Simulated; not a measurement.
# MnCuAs: spin-wave dispersion

MnCuAs (space group P4/nmm, No. 129), a = 3.699 Å and c = 6.408 Å. Magnons computed with PBEsol, from exchange couplings between the atomic moments.

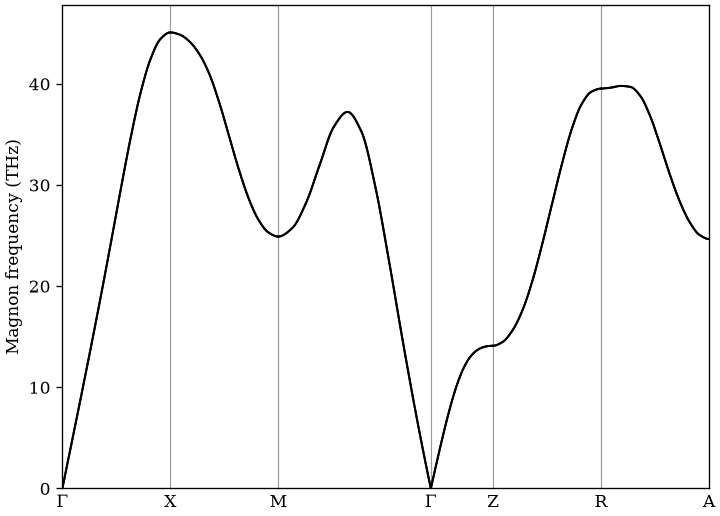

The order computed is antiferromagnetic, with moments of 3.34 μB on Mn. It is the lowest of the few orders that were tried for this material, which needn't be the order found in nature. Two branches, one for each magnetic atom of the cell and coinciding, reach up to 45.10 THz, at X. From Γ towards X the energy starts out roughly in proportion to the wavevector, as it should in an antiferromagnet. Spin–orbit coupling, which would open a small gap at Γ, and the damping by electron–hole excitations are left out. In a metal that damping can wash out the upper part of the spectrum.

Measured cost: 53 min on 8 threads of Arm Neoverse N1, shared host (SCF, exchange couplings and bands, from a saved state, PBEsol, spin-polarised, MnCuAs, 6 atoms, k-mesh 10×10×6, cutoff 420 eV). The earlier runs whose files it reads are not counted.
